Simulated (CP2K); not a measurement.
# C2H4Cl2 (1,1-dichloroethane) at PBE/TZV2P-MOLOPT-PBE-GTH (core potential)

What is the energy change on altering one bond length of C2H4Cl2 (1,1-dichloroethane) at PBE/TZV2P-MOLOPT-PBE-GTH (core potential)? 

Program for the calculation: CP2K 2026.2.

**Measured values to compare with.**

From NIST CCCBDB, for the gas: dipole moment 2.06 D.

The results are compared with them further down.

## (1) The system as given

The species is C2H4Cl2 (8 atoms), meant as a singlet with charge 0. SMILES: `CC(Cl)Cl`. The shape is that of a PBE0-D4/def2-TZVP optimisation.

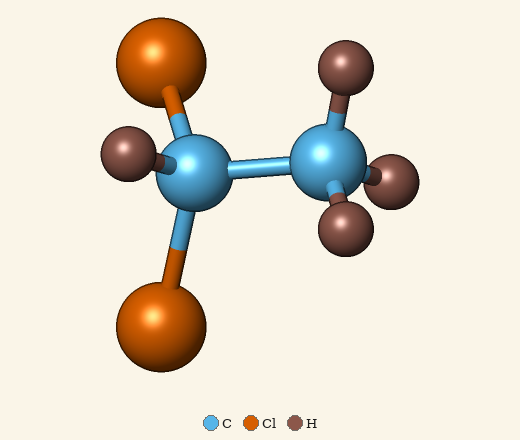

The structure, seen from a chosen angle (carbon blue, chlorine orange, hydrogen brown).

## (2) The energy at PBE/TZV2P-MOLOPT-PBE-GTH (core potential)

molecule.xyz reads:

```xyz
8

C      0.213020     0.798120    -0.002120
C     -0.185930    -0.645420     0.131760
Cl     1.107800    -1.715690    -0.450970
Cl    -1.697540    -0.967710    -0.745710
H      0.389570     1.047800    -1.048450
H     -0.583060     1.435840     0.385990
H      1.127130     0.979860     0.565730
H     -0.370980    -0.932790     1.163760
```

molecule.inp reads:

```
&GLOBAL
  PROJECT molecule
  RUN_TYPE ENERGY
  PRINT_LEVEL MEDIUM
&END GLOBAL

&FORCE_EVAL
  METHOD Quickstep
  &DFT
    BASIS_SET_FILE_NAME BASIS_MOLOPT_UZH
    POTENTIAL_FILE_NAME POTENTIAL_UZH
    &QS
      METHOD GPW
      EPS_DEFAULT 1.0E-10
    &END QS
    &MGRID
      CUTOFF 400
      REL_CUTOFF 50
      NGRIDS 4
    &END MGRID
    &POISSON
      PERIODIC NONE
      POISSON_SOLVER MULTIPOLE
    &END POISSON
    &SCF
      SCF_GUESS ATOMIC
      EPS_SCF 1.0E-06
      MAX_SCF 80
      ADDED_MOS 10
      &DIAGONALIZATION
        ALGORITHM STANDARD
      &END DIAGONALIZATION
      &MIXING
        METHOD PULAY_MIXING
        ALPHA 0.4
        NBUFFER 4
      &END MIXING
    &END SCF
    &XC
      &XC_FUNCTIONAL PBE
      &END XC_FUNCTIONAL
    &END XC
    &PRINT
      &MOMENTS
        PERIODIC F
        REFERENCE COM
        MAX_MOMENT 1
      &END MOMENTS
      &MO ON
        ENERGIES T
        OCCUPATION_NUMBERS T
        NDIGITS 6
        &EACH
          QS_SCF 0
        &END EACH
        ADD_LAST NUMERIC
      &END MO
      &HIRSHFELD OFF
      &END HIRSHFELD
    &END PRINT
  &END DFT
  &SUBSYS
    &CELL
      ABC 9.8 10.2 9.2
      PERIODIC NONE
    &END CELL
    &TOPOLOGY
      COORD_FILE_NAME molecule.xyz
      COORD_FILE_FORMAT XYZ
      &CENTER_COORDINATES
      &END CENTER_COORDINATES
    &END TOPOLOGY
    &KIND C
      BASIS_SET TZV2P-MOLOPT-PBE-GTH-q4
      POTENTIAL GTH-PBE-q4
    &END KIND
    &KIND Cl
      BASIS_SET TZV2P-MOLOPT-PBE-GTH-q7
      POTENTIAL GTH-PBE-q7
    &END KIND
    &KIND H
      BASIS_SET TZV2P-MOLOPT-PBE-GTH-q1
      POTENTIAL GTH-PBE-q1
    &END KIND
  &END SUBSYS
&END FORCE_EVAL
```

Launch:

```
$ OMP_NUM_THREADS=1 cp2k.psmp -i molecule.inp -o molecule.out
```

The log of the run (excerpt; [...] marks lines left out):

```text
CP2K| version string:                                       CP2K version 2026.2
[...]
 GLOBAL| Method name                                                        CP2K
[...]
 GLOBAL| Run type                                                         ENERGY
[...]
 DFT| Spin restricted Kohn-Sham (RKS) calculation                            RKS
 DFT| Multiplicity                                                             1
[...]
 DFT| Charge                                                                   0
[...]
 FUNCTIONAL| PBE:
 QS| Method:                                                                 GPW
[...]
 QS| Density cutoff [a.u.]:                                                200.0
[...]
 QS| Relative density cutoff [a.u.]:                                        25.0
[...]
                             - Atoms:                                          8
[...]
                             - Spherical basis functions:                    172
[...]
 Number of electrons:                                                         26
[...]
     1 NoMix/Diag. 0.40E+00    0.9     0.83423792       -43.5400619922 -4.35E+01
[...]
    23 Pulay/Diag. 0.40E+00    1.1     0.00000047       -43.7252865419 -5.77E-07
  *** SCF run converged in    23 steps ***
[...]
  Overlap energy of the core charge distribution:               0.00000130918340
  Self energy of the core charge distribution:                -99.69199866914792
  Core Hamiltonian energy:                                     25.79933021333592
  Hartree energy:                                              40.90696394903485
  Exchange-correlation energy:                                -10.73958334430159
  Total energy:                                               -43.72528654189534
[...]
                     Mulliken Population Analysis
 #  Atom  Element  Kind  Atomic population                           Net charge
       1     C        1          3.886662                              0.113338
       2     C        1          3.536388                              0.463612
       3     Cl       2          7.280612                             -0.280612
       4     Cl       2          7.280376                             -0.280376
       5     H        3          0.996295                              0.003705
       6     H        3          1.022021                             -0.022021
       7     H        3          1.022198                             -0.022198
       8     H        3          0.975449                              0.024551
 # Total charge                             26.000000                 -0.000000
[...]
  Dipole moment [Debye]
    X=  0.2945359E+00 Y=  0.1608654E+01 Z=  0.1262100E+01  Total=      2.0657720
 ENERGY| Total FORCE_EVAL ( QS ) energy [hartree]            -43.725286541895343
[...]
```

Run time: 26 s. Hardware: 1 thread of Arm Neoverse V2, shared host; peak memory 1 GiB.

## (3) The distorted shape, same level

molecule.xyz reads:

```xyz
8

C     -0.061233     0.743594    -0.172487
C     -0.460183    -0.699946    -0.038607
Cl     0.833547    -1.770216    -0.621337
Cl    -1.971793    -1.022236    -0.916077
H      0.115317     0.993274    -1.218817
H     -0.857313     1.381314     0.215623
H      1.127130     0.979860     0.565730
H     -0.645233    -0.987316     0.993393
```

mol.inp reads:

```
&GLOBAL
    PROJECT_NAME mol
    RUN_TYPE ENERGY
    PRINT_LEVEL MEDIUM
&END GLOBAL

&FORCE_EVAL
    METHOD QUICKSTEP
    &DFT
        BASIS_SET_FILE_NAME BASIS_MOLOPT_UZH
        POTENTIAL_FILE_NAME POTENTIAL_UZH
        # Quickstep
        &QS
            METHOD GPW
            EPS_DEFAULT 1.0E-10
        &END QS
        # plane-wave cutoff in Ry
        &MGRID
            CUTOFF 400
            REL_CUTOFF 50
            NGRIDS 4
        &END MGRID
        &POISSON
            PERIODIC NONE
            POISSON_SOLVER MULTIPOLE
        &END POISSON
        # SCF settings
        &SCF
            SCF_GUESS ATOMIC
            EPS_SCF 1.0E-06
            MAX_SCF 100
            ADDED_MOS 5
            &DIAGONALIZATION
                ALGORITHM STANDARD
            &END DIAGONALIZATION
            &MIXING
                METHOD PULAY_MIXING
                ALPHA 0.2
                NBUFFER 4
            &END MIXING
        &END SCF
        &XC
            &XC_FUNCTIONAL PBE
            &END XC_FUNCTIONAL
        &END XC
        # extra output
        &PRINT
            &MOMENTS
                PERIODIC F
                REFERENCE COM
                MAX_MOMENT 1
            &END MOMENTS
            &MO ON
                ENERGIES T
                OCCUPATION_NUMBERS T
                NDIGITS 6
                &EACH
                    QS_SCF 0
                &END EACH
                ADD_LAST NUMERIC
            &END MO
            &HIRSHFELD OFF
            &END HIRSHFELD
        &END PRINT
    &END DFT
    # atoms, cell and kinds
    &SUBSYS
        &CELL
            ABC 10.1 10.2 9.2
            PERIODIC NONE
        &END CELL
        &TOPOLOGY
            COORD_FILE_NAME molecule.xyz
            COORD_FILE_FORMAT XYZ
            &CENTER_COORDINATES
            &END CENTER_COORDINATES
        &END TOPOLOGY
        &KIND C
            BASIS_SET TZV2P-MOLOPT-PBE-GTH-q4
            POTENTIAL GTH-PBE-q4
        &END KIND
        &KIND Cl
            BASIS_SET TZV2P-MOLOPT-PBE-GTH-q7
            POTENTIAL GTH-PBE-q7
        &END KIND
        &KIND H
            BASIS_SET TZV2P-MOLOPT-PBE-GTH-q1
            POTENTIAL GTH-PBE-q1
        &END KIND
    &END SUBSYS
&END FORCE_EVAL
```

Launch:

```
$ OMP_NUM_THREADS=1 cp2k.psmp -i mol.inp > mol.out 2>&1
```

The log of the run (excerpt; [...] marks lines left out):

```text
CP2K| version string:                                       CP2K version 2026.2
[...]
 GLOBAL| Method name                                                        CP2K
[...]
 GLOBAL| Run type                                                         ENERGY
[...]
 DFT| Spin restricted Kohn-Sham (RKS) calculation                            RKS
 DFT| Multiplicity                                                             1
[...]
 DFT| Charge                                                                   0
[...]
 FUNCTIONAL| PBE:
 QS| Method:                                                                 GPW
[...]
 QS| Density cutoff [a.u.]:                                                200.0
[...]
 QS| Relative density cutoff [a.u.]:                                        25.0
[...]
                             - Atoms:                                          8
[...]
                             - Spherical basis functions:                    172
[...]
 Number of electrons:                                                         26
[...]
     1 NoMix/Diag. 0.20E+00    1.0     0.83275184       -43.4952483978 -4.35E+01
[...]
    23 Pulay/Diag. 0.20E+00    1.1     0.00000056       -43.6907279704 -9.66E-07
  *** SCF run converged in    23 steps ***
[...]
  Overlap energy of the core charge distribution:               0.00000099923569
  Self energy of the core charge distribution:                -99.69199866914792
  Core Hamiltonian energy:                                     25.56312282014983
  Hartree energy:                                              41.08869423968542
  Exchange-correlation energy:                                -10.65054736033498
  Total energy:                                               -43.69072797041197
[...]
  Dipole moment [Debye]
    X=  0.1107078E+00 Y=  0.1503568E+01 Z=  0.1153141E+01  Total=      1.8980797
 ENERGY| Total FORCE_EVAL ( QS ) energy [hartree]            -43.690727970411970
[...]
```

Run time: 27 s. Hardware: 1 thread of Arm Neoverse V2, shared host; peak memory 1.1 GiB.

## (4) Results

At PBE/TZV2P-MOLOPT-PBE-GTH (core potential):

| quantity | value |
| --- | --- |
| first shape: total energy | -43.72529 Eh |
| first shape: dipole moment | 2.07 D |
| first shape: HOMO energy | -7.17 eV |
| first shape: LUMO energy | -1.06 eV |
| first shape: HOMO–LUMO gap | 6.11 eV |
| distorted shape: total energy | -43.69073 Eh |
| distorted shape: dipole moment | 1.90 D |
| distorted shape: HOMO energy | -7.17 eV |
| distorted shape: LUMO energy | -1.10 eV |
| distorted shape: HOMO–LUMO gap | 6.07 eV |
| energy change with the C1–H7 bond stretched from 1.091 to 1.419 Å | 0.940 eV |

What this shows: With the C1–H7 bond stretched from 1.091 to 1.419 Å the energy rises by 0.94 eV (90.7 kJ/mol). The first shape isn't relaxed at this level, so the change isn't measured from a minimum. Experiment gives 2.06 D for the dipole moment (NIST CCCBDB), so the computed value is within 0.01 D.
